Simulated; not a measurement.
# AlNHCl (triplet): relaxing a cheap start

Aim: relax a generated start of AlNHCl (triplet) and see which bonds hold.

Method: UKS PBE0/def2-TZVP; program: unnamed code, Gaussian basis.

### Step 1. The system as given

4 atoms, charge 0, spin multiplicity 3.

Atoms are counted from 1 here; the program's logs count them from 0.

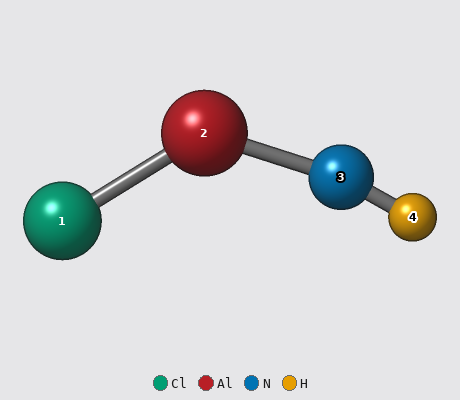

The starting geometry (chlorine teal, aluminium red, nitrogen blue, hydrogen amber); atoms are numbered from 1 in the order of the file.

The start was built by rule and, where that kept it together, relaxed with GFN2-xTB. Sticks and bond lists go by distance. 

### Step 2. The run

Contents of in.yaml:

```yaml
crystal:
  periodic: [false, false, false]
  atoms:
    - {symbol: Cl, position_ang: [-1.231278, -0.606638, -0.007934]}
    - {symbol: Al, position_ang: [0.398467, 0.652483, 0.013673]}
    - {symbol: N, position_ang: [2.129233, 0.286811, -0.004838]}
    - {symbol: H, position_ang: [3.053463, -0.114234, -0.019734]}
basis:
  gaussian: {orbitals: def2-TZVP}
magnetization: {spin_polarized: true, initial_magnetization: 2}
hamiltonian: {xc: pbe0}
relax: {f_tol: 0.004, max_steps: 80}
```

Run with:

```console
$ dft run in.yaml --threads 1 --pin off --events-out ev --progress --plain --max-ram 2176MiB
```

What it wrote:

```text
Functional definition: PBE0
  name "PBE0"
  cite "Adamo & Barone, J. Chem. Phys. 110, 6158 (1999) doi:10.1063/1.478522"
  cite "Perdew, Burke & Ernzerhof, Phys. Rev. Lett. 77, 3865 (1996) doi:10.1103/PhysRevLett.77.3865"
  parent pbe
  parameter a = 0.25
  parameter kappa = 0.804
  parameter beta = 0.06672455060314922
  exchange = (1 - a)*pbe_x(kappa = kappa, mu = beta*pi^2/3) + a*exact_x
  correlation = pbe_c(beta = beta)
746 factors; their error is unknown
mean field evaluation 1: about -20598.5019 eV, gradient 5.6e1 eV
mean field evaluation 2: about -20462.2935 eV, gradient 1.2e2 eV
mean field evaluation 4: about -20616.5519 eV, gradient 1.0e1 eV
mean field evaluation 8: about -20617.2882 eV, gradient 1.9e-1 eV
mean field evaluation 16: about -20617.3394 eV, gradient 1.0e-3 eV
mean field evaluation 32: about -20617.3394 eV, gradient 7.2e-6 eV
mean field -20617.33936071 eV, -757.6732465715 hartree, gradient 7.2e-6 eV, S^2 2.004456; 1 other end points of the search recorded, 0 dependent functions left out
the calculation of the forces begins
reference -20617.33938832 eV, -757.6732475862 hartree; 20, 18 occupied and 91, 93 virtual orbitals, 746 factors
relax step   1: F+E_penalty+E_count = -20617.33936071 eV  Δ(F+E_penalty+E_count) = +0.000e0 eV  max|allowed force component| = 1.085e0 eV/Å  Δτ_max = 0.0000 Å  (61 SCF iters, accepted)
these checks for a lower state are left out or cut short: starts, cluster_reference, orbital_swaps, neighbouring_geometries, increment
746 factors; their error is unknown
mean field -20617.43319931 eV, -757.6766950764 hartree, gradient 1.0e-6 eV, S^2 2.004653; 0 other end points of the search recorded, 0 dependent functions left out
the calculation of the forces begins
reference -20617.43322666 eV, -757.6766960817 hartree; 20, 18 occupied and 91, 93 virtual orbitals, 746 factors
relax step   2: F+E_penalty+E_count = -20617.43319931 eV  Δ(F+E_penalty+E_count) = -9.384e-2 eV  max|allowed force component| = 2.286e-1 eV/Å  Δτ_max = 0.1282 Å  (47 SCF iters, accepted)
these checks for a lower state are left out or cut short: starts, cluster_reference, orbital_swaps, neighbouring_geometries, increment
746 factors; their error is unknown
mean field -20617.44268087 eV, -757.6770435174 hartree, gradient 1.1e-5 eV, S^2 2.004710; 0 other end points of the search recorded, 0 dependent functions left out
the calculation of the forces begins
reference -20617.44270815 eV, -757.6770445198 hartree; 20, 18 occupied and 91, 93 virtual orbitals, 746 factors
relax step   3: F+E_penalty+E_count = -20617.44268087 eV  Δ(F+E_penalty+E_count) = -9.482e-3 eV  max|allowed force component| = 1.810e-1 eV/Å  Δτ_max = 0.0811 Å  (45 SCF iters, accepted)
these checks for a lower state are left out or cut short: starts, cluster_reference, orbital_swaps, neighbouring_geometries, increment
746 factors; their error is unknown
mean field evaluation 64: about -20617.4392 eV, gradient 9.1e-6 eV
mean field -20617.43919890 eV, -757.6769155572 hartree, gradient 5.3e-6 eV, S^2 2.004657; 0 other end points of the search recorded, 0 dependent functions left out
the calculation of the forces begins
reference -20617.43922616 eV, -757.6769165593 hartree; 20, 18 occupied and 91, 93 virtual orbitals, 746 factors
relax step   4: F+E_penalty+E_count = -20617.43919890 eV  Δ(F+E_penalty+E_count) = +3.482e-3 eV  max|allowed force component| = 7.002e-1 eV/Å  Δτ_max = 0.0238 Å  (47 SCF iters, rejected (line search))
these checks for a lower state are left out or cut short: starts, cluster_reference, orbital_swaps, neighbouring_geometries, increment
746 factors; their error is unknown
mean field -20617.44465999 eV, -757.6771162487 hartree, gradient 3.9e-6 eV, S^2 2.004661; 0 other end points of the search recorded, 0 dependent functions left out
the calculation of the forces begins
reference -20617.44468727 eV, -757.6771172511 hartree; 20, 18 occupied and 91, 93 virtual orbitals, 746 factors
relax step   5: F+E_penalty+E_count = -20617.44465999 eV  Δ(F+E_penalty+E_count) = -1.979e-3 eV  max|allowed force component| = 6.951e-2 eV/Å  Δτ_max = 0.0086 Å  (48 SCF iters, accepted)
these checks for a lower state are left out or cut short: starts, cluster_reference, orbital_swaps, neighbouring_geometries, increment
746 factors; their error is unknown
mean field -20617.44488161 eV, -757.6771243931 hartree, gradient 2.4e-6 eV, S^2 2.004654; 0 other end points of the search recorded, 0 dependent functions left out
the calculation of the forces begins
reference -20617.44490887 eV, -757.6771253948 hartree; 20, 18 occupied and 91, 93 virtual orbitals, 746 factors
relax step   6: F+E_penalty+E_count = -20617.44488161 eV  Δ(F+E_penalty+E_count) = -2.216e-4 eV  max|allowed force component| = 9.753e-3 eV/Å  Δτ_max = 0.0122 Å  (50 SCF iters, accepted)
these checks for a lower state are left out or cut short: starts, cluster_reference, orbital_swaps, neighbouring_geometries, increment
746 factors; their error is unknown
mean field evaluation 96: about -20617.4449 eV, gradient 4.3e-2 eV
mean field -20617.44488574 eV, -757.6771245449 hartree, gradient 1.2e-5 eV, S^2 2.004654; 0 other end points of the search recorded, 0 dependent functions left out
the calculation of the forces begins
reference -20617.44491300 eV, -757.6771255466 hartree; 20, 18 occupied and 91, 93 virtual orbitals, 746 factors
relax step   7: F+E_penalty+E_count = -20617.44488574 eV  Δ(F+E_penalty+E_count) = -4.129e-6 eV  max|allowed force component| = 5.537e-4 eV/Å  Δτ_max = 0.0011 Å  (40 SCF iters, accepted)
these checks for a lower state are left out or cut short: starts, cluster_reference, orbital_swaps, neighbouring_geometries, increment
746 factors; their error is unknown
mean field -20617.44587454 eV, -757.6771608827 hartree, gradient 1.4e-5 eV, S^2 2.004671; 0 other end points of the search recorded, 0 dependent functions left out
the calculation of the forces begins
reference -20617.44590180 eV, -757.6771618845 hartree; 20, 18 occupied and 91, 93 virtual orbitals, 746 factors
relax step   8: F+E_penalty+E_count = -20617.44587454 eV  Δ(F+E_penalty+E_count) = -9.888e-4 eV  max|allowed force component| = 5.184e-2 eV/Å  Δτ_max = 0.0317 Å  (50 SCF iters, accepted)
these checks for a lower state are left out or cut short: starts, cluster_reference, orbital_swaps, neighbouring_geometries, increment
746 factors; their error is unknown
mean field -20617.44859529 eV, -757.6772608683 hartree, gradient 1.4e-5 eV, S^2 2.004722; 0 other end points of the search recorded, 0 dependent functions left out
the calculation of the forces begins
reference -20617.44862255 eV, -757.6772618702 hartree; 20, 18 occupied and 91, 93 virtual orbitals, 746 factors
relax step   9: F+E_penalty+E_count = -20617.44859529 eV  Δ(F+E_penalty+E_count) = -2.721e-3 eV  max|allowed force component| = 1.588e-1 eV/Å  Δτ_max = 0.0318 Å  (49 SCF iters, accepted)
these checks for a lower state are left out or cut short: starts, cluster_reference, orbital_swaps, neighbouring_geometries, increment
746 factors; their error is unknown
mean field evaluation 128: about -20617.4518 eV, gradient 3.6e-5 eV
mean field -20617.45181517 eV, -757.6773791968 hartree, gradient 7.3e-6 eV, S^2 2.004798; 0 other end points of the search recorded, 0 dependent functions left out
the calculation of the forces begins
reference -20617.45184247 eV, -757.6773802001 hartree; 20, 18 occupied and 91, 93 virtual orbitals, 746 factors
relax step  10: F+E_penalty+E_count = -20617.45181517 eV  Δ(F+E_penalty+E_count) = -3.220e-3 eV  max|allowed force component| = 1.780e-1 eV/Å  Δτ_max = 0.0315 Å  (50 SCF iters, accepted)
these checks for a lower state are left out or cut short: starts, cluster_reference, orbital_swaps, neighbouring_geometries, increment
746 factors; their error is unknown
mean field -20617.45021724 eV, -757.6773204738 hartree, gradient 3.3e-5 eV, S^2 2.006407; 0 other end points of the search recorded, 0 dependent functions left out
the calculation of the forces begins
reference -20617.45024429 eV, -757.6773214681 hartree; 20, 18 occupied and 91, 93 virtual orbitals, 746 factors
relax step  11: F+E_penalty+E_count = -20617.45021724 eV  Δ(F+E_penalty+E_count) = +1.598e-3 eV  max|allowed force component| = 1.687e0 eV/Å  Δτ_max = 0.1998 Å  (59 SCF iters, rejected (line search))
these checks for a lower state are left out or cut short: starts, cluster_reference, orbital_swaps, neighbouring_geometries, increment
746 factors; their error is unknown
mean field -20617.47399956 eV, -757.6781944580 hartree, gradient 9.8e-6 eV, S^2 2.005325; 0 other end points of the search recorded, 0 dependent functions left out
the calculation of the forces begins
reference -20617.47402680 eV, -757.6781954589 hartree; 20, 18 occupied and 91, 93 virtual orbitals, 746 factors
relax step  12: F+E_penalty+E_count = -20617.47399956 eV  Δ(F+E_penalty+E_count) = -2.218e-2 eV  max|allowed force component| = 2.085e-1 eV/Å  Δτ_max = 0.0975 Å  (50 SCF iters, accepted)
these checks for a lower state are left out or cut short: starts, cluster_reference, orbital_swaps, neighbouring_geometries, increment
746 factors; their error is unknown
mean field -20617.49480959 eV, -757.6789592124 hartree, gradient 3.2e-5 eV, S^2 2.006192; 0 other end points of the search recorded, 0 dependent functions left out
the calculation of the forces begins
reference -20617.49483669 eV, -757.6789602086 hartree; 20, 18 occupied and 91, 93 virtual orbitals, 746 factors
relax step  13: F+E_penalty+E_count = -20617.49480959 eV  Δ(F+E_penalty+E_count) = -2.081e-2 eV  max|allowed force component| = 7.593e-1 eV/Å  Δτ_max = 0.0959 Å  (54 SCF iters, accepted)
these checks for a lower state are left out or cut short: starts, cluster_reference, orbital_swaps, neighbouring_geometries, increment
746 factors; their error is unknown
mean field evaluation 160: about -20617.5085 eV, gradient 2.0e-5 eV
mean field -20617.50852306 eV, -757.6794631732 hartree, gradient 1.1e-5 eV, S^2 2.006868; 0 other end points of the search recorded, 0 dependent functions left out
the calculation of the forces begins
reference -20617.50854994 eV, -757.6794641611 hartree; 20, 18 occupied and 91, 93 virtual orbitals, 746 factors
relax step  14: F+E_penalty+E_count = -20617.50852306 eV  Δ(F+E_penalty+E_count) = -1.371e-2 eV  max|allowed force component| = 9.760e-1 eV/Å  Δτ_max = 0.0938 Å  (43 SCF iters, accepted)
these checks for a lower state are left out or cut short: starts, cluster_reference, orbital_swaps, neighbouring_geometries, increment
746 factors; their error is unknown
mean field -20617.52248840 eV, -757.6799763899 hartree, gradient 2.9e-5 eV, S^2 2.006643; 0 other end points of the search recorded, 0 dependent functions left out
the calculation of the forces begins
reference -20617.52251537 eV, -757.6799773810 hartree; 20, 18 occupied and 91, 93 virtual orbitals, 746 factors
relax step  15: F+E_penalty+E_count = -20617.52248840 eV  Δ(F+E_penalty+E_count) = -1.397e-2 eV  max|allowed force component| = 4.098e-1 eV/Å  Δτ_max = 0.0237 Å  (44 SCF iters, accepted)
these checks for a lower state are left out or cut short: starts, cluster_reference, orbital_swaps, neighbouring_geometries, increment
746 factors; their error is unknown
mean field -20617.51343800 eV, -757.6796437941 hartree, gradient 5.2e-5 eV, S^2 2.008049; 0 other end points of the search recorded, 0 dependent functions left out
the calculation of the forces begins
reference -20617.51346480 eV, -757.6796447788 hartree; 20, 18 occupied and 91, 93 virtual orbitals, 746 factors
relax step  16: F+E_penalty+E_count = -20617.51343800 eV  Δ(F+E_penalty+E_count) = +9.050e-3 eV  max|allowed force component| = 7.218e-1 eV/Å  Δτ_max = 0.0622 Å  (40 SCF iters, rejected (line search))
these checks for a lower state are left out or cut short: starts, cluster_reference, orbital_swaps, neighbouring_geometries, increment
746 factors; their error is unknown
mean field -20617.52671778 eV, -757.6801318169 hartree, gradient 3.0e-5 eV, S^2 2.007091; 0 other end points of the search recorded, 0 dependent functions left out
the calculation of the forces begins
reference -20617.52674467 eV, -757.6801328050 hartree; 20, 18 occupied and 91, 93 virtual orbitals, 746 factors
relax step  17: F+E_penalty+E_count = -20617.52671778 eV  Δ(F+E_penalty+E_count) = -4.229e-3 eV  max|allowed force component| = 2.638e-2 eV/Å  Δτ_max = 0.0303 Å  (43 SCF iters, accepted)
these checks for a lower state are left out or cut short: starts, cluster_reference, orbital_swaps, neighbouring_geometries, increment
746 factors; their error is unknown
mean field evaluation 192: about -20617.5269 eV, gradient 1.3e-5 eV
mean field -20617.52693860 eV, -757.6801399317 hartree, gradient 1.3e-5 eV, S^2 2.007165; 0 other end points of the search recorded, 0 dependent functions left out
the calculation of the forces begins
reference -20617.52696547 eV, -757.6801409193 hartree; 20, 18 occupied and 91, 93 virtual orbitals, 746 factors
relax step  18: F+E_penalty+E_count = -20617.52693860 eV  Δ(F+E_penalty+E_count) = -2.208e-4 eV  max|allowed force component| = 1.474e-2 eV/Å  Δτ_max = 0.0147 Å  (43 SCF iters, accepted)
these checks for a lower state are left out or cut short: starts, cluster_reference, orbital_swaps, neighbouring_geometries, increment
746 factors; their error is unknown
mean field -20617.52695974 eV, -757.6801407087 hartree, gradient 2.2e-5 eV, S^2 2.007182; 0 other end points of the search recorded, 0 dependent functions left out
the calculation of the forces begins
reference -20617.52698661 eV, -757.6801416962 hartree; 20, 18 occupied and 91, 93 virtual orbitals, 746 factors
relax step  19: F+E_penalty+E_count = -20617.52695974 eV  Δ(F+E_penalty+E_count) = -2.114e-5 eV  max|allowed force component| = 5.127e-3 eV/Å  Δτ_max = 0.0041 Å  (45 SCF iters, accepted)
these checks for a lower state are left out or cut short: starts, cluster_reference, orbital_swaps, neighbouring_geometries, increment
746 factors; their error is unknown
mean field -20617.52696387 eV, -757.6801408605 hartree, gradient 2.0e-5 eV, S^2 2.007185; 0 other end points of the search recorded, 0 dependent functions left out
the calculation of the forces begins
reference -20617.52699074 eV, -757.6801418481 hartree; 20, 18 occupied and 91, 93 virtual orbitals, 746 factors
relax step  20: F+E_penalty+E_count = -20617.52696387 eV  Δ(F+E_penalty+E_count) = -4.131e-6 eV  max|allowed force component| = 3.306e-3 eV/Å  Δτ_max = 0.0020 Å  (34 SCF iters, accepted)
746 factors; their error is unknown
mean field evaluation 224: about -20617.5270 eV, gradient 3.4e-3 eV
mean field -20617.52696387 eV, -757.6801408605 hartree, gradient 2.0e-5 eV, S^2 2.007185; 3 other end points of the search recorded, 0 dependent functions left out
the calculation of the forces begins
reference -20617.52699074 eV, -757.6801418481 hartree; 20, 18 occupied and 91, 93 virtual orbitals, 746 factors
Total energy: -20617.52699074 eV, -757.6801418481 hartree
Atom 0 at    -1.038813    -0.681019     0.026540 Å, force     0.000847     0.000946     0.000081 eV/Å
Atom 1 at     0.463287     0.793375    -0.178847 Å, force    -0.003306     0.000052    -0.000726 eV/Å
Atom 2 at     2.116371     0.253378     0.383627 Å, force     0.001882    -0.001379     0.000291 eV/Å
Atom 3 at     2.809040    -0.147312    -0.250153 Å, force     0.000578     0.000381     0.000354 eV/Å
Dipole moment:     0.248008     0.216609    -0.285620 e Å
```

It took 71 s on 1 thread of Intel Xeon 6975P-C, shared host; peak memory 0.33 GiB.

Relaxation path: (the energy doesn't fall at every step)

| step | energy from step 1 (eV) | largest force component (eV/Å) |
| --- | --- | --- |
| 1 | 0.0000 | 1.0846 |
| 2 | -0.0938 | 0.2286 |
| 3 | -0.1033 | 0.1810 |
| 4 | -0.0998 | 0.7002 |
| 5 | -0.1053 | 0.0695 |
| 6 | -0.1055 | 0.0098 |
| 7 | -0.1055 | 0.0006 |
| 8 | -0.1065 | 0.0518 |
| 9 | -0.1092 | 0.1588 |
| 10 | -0.1125 | 0.1780 |
| 11 | -0.1109 | 1.6868 |
| 12 | -0.1346 | 0.2084 |
| 13 | -0.1554 | 0.7593 |
| 14 | -0.1692 | 0.9760 |
| 15 | -0.1831 | 0.4098 |
| 16 | -0.1741 | 0.7218 |
| 17 | -0.1874 | 0.0264 |
| 18 | -0.1876 | 0.0147 |
| 19 | -0.1876 | 0.0051 |
| 20 | -0.1876 | 0.0033 |

The force was under the threshold of 0.004 eV/Å already at step 7, but the program went on to step 20.

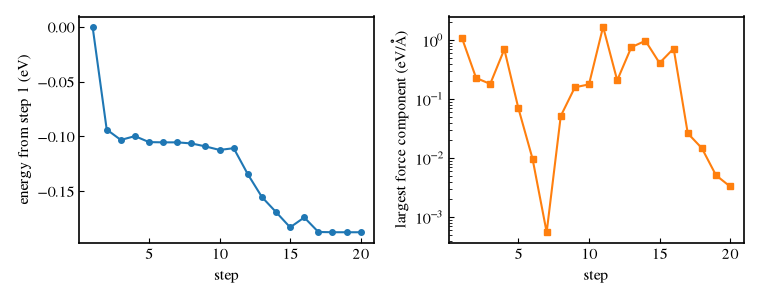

Energy and largest force along the relaxation.

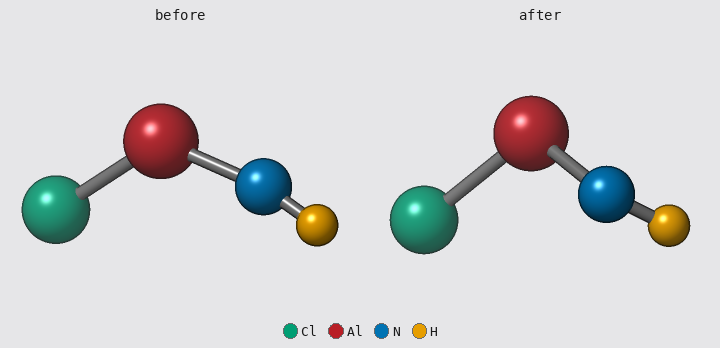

The geometry before (left) and after (right).

Distances of close pairs at the start and the end, largest changes first:

| bond | before (Å) | after (Å) | change (Å) |
| --- | --- | --- | --- |
| Al2–N3 | 1.769 | 1.828 | +0.059 |
| Cl1–Al2 | 2.060 | 2.115 | +0.055 |
| N3–H4 | 1.008 | 1.021 | +0.013 |

Mulliken charges at the end point, from the report:

| atom | value (e) |
| --- | --- |
| Cl1 | -0.25 |
| Al2 | 0.41 |
| N3 | -0.39 |
| H4 | 0.23 |

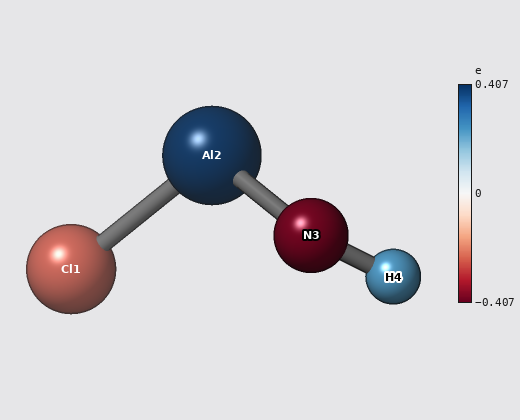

Mulliken charges at the end point, from the report, as colours on the atoms.

At the end: Bond lengths: Cl1–Al2 2.115 Å, Al2–N3 1.828 Å, N3–H4 1.021 Å. Angles: Cl1–Al2–N3 114.0°, Al2–N3–H4 122.6°.

### Step 3. Summary of results

| quantity | value |
| --- | --- |
| steps | 20 |
| energy gained | 0.188 eV |
| shift from the start (rms) | 0.304 Å |
| total energy | -20617.5270 eV |
| dipole moment | 2.09 D |
| ⟨S²⟩ | 2.007 |

The bonds of the start are those of the end. Al2–N3 went from 1.769 to 1.828 Å. No vibrations were run, so this is a stationary point, not a proven minimum, and this spin need not be the ground state's.
